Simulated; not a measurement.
The site moment computed for KEuCu2Te4, space group P4mm.

Computed with an electronic-structure code: PBEsol with U = 4.8 eV on Eu f and U = 4.8 eV on Cu d; plane-wave spin-polarised DFT, collinear, default PAW files, self-consistent single point. Settings: cutoff 420 eV, 6×6×4 k-mesh, Fermi-Dirac occupations, smearing width 0.1 eV, search for lower states off, initial order ferri ++-, supercell matrix ([1, 0, 0], [0, 1, 0], [0, 0, 1]), start orbitals matrices of the lowest run so far, PAW set soft 2, starting moments 0 7 1 -1 0 0 0 0 μB. The run is spin-polarised, with a total moment of 6.93 μB a cell. The program's warnings: filled band counts differ across k points. Functional: PBEsol with U = 4.8 eV on Eu f and U = 4.8 eV on Cu d. The state is ferromagnetic and need not be the lowest. The cell is a computed entry of a database, at its computed volume; whether it is the phase that this substance takes at low temperature was not checked, so the results belong to this structure alone. The program's own search for lower states was off in the run that this rests on. This state has no gap, for one spin at least. Whether the real crystal is a metal was not checked: correlation or a distortion that this level or cell lacks can open a gap in such compounds, and a U can create order in a metal. The 4f shell is half filled, so it carries no orbital moment to first order.

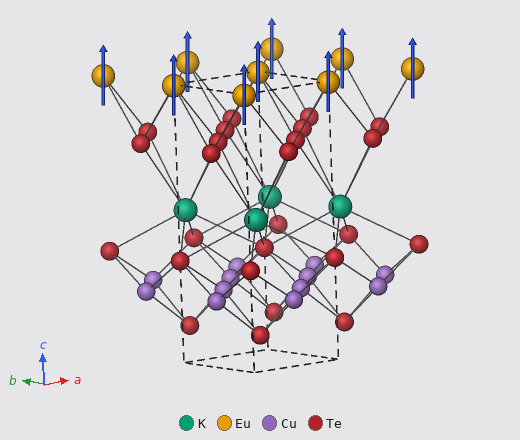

Site moment as arrows, the longest 6.92 μB. Up and down stand for the sign. Arrows give size and sign along the axis of quantisation, drawn up and down the page. 2×2×1 cells are drawn. Some periodic images of atoms are drawn too.

Question: Describe the result.

By Hund's rule a half-filled 4f shell holds seven parallel spins, so Eu carries about 7 μB. The site moments add up to 6.82 μB, near the cell's 6.93 μB; the rest lies between the atoms. Symmetry leaves 6 kinds of site among the 8 atoms, and equivalent atoms carry values of equal size. Of the site moment by atom, the largest in size is 6.92 μB, on Eu2.

Site moment by atom:

```csv
atom,site moment (μB)
K1,0.00
Eu2,6.92
Cu3,-0.01
Cu4,-0.01
Te5,-0.01
Te6,-0.02
Te7,-0.03
Te8,-0.02
```

Cost of the run (SCF, PBEsol+U, spin-polarised, KEuCu2Te4, 8 atoms, k-mesh 6×6×4, cutoff 420 eV): 2.1 min of wall time on 4 threads of Arm Neoverse V1, shared host.

[Logs and program files are shortened in this print: banners, set-up blocks, solver, clock and traceback lines can be left out without a mark of their own.]

[Logs are printed without paths, hosts, clocks, repeated set-up lines and the standing remarks that a program may print on its own settings, such as how far it seeks lower states.]

[Hosts, paths, dates, database ids (printed as entryN), source tags and the programs' standing remarks are cut or masked in the printed files.]

[Where a cell is said to come from a database of computed structures, the database is the Materials Project.]
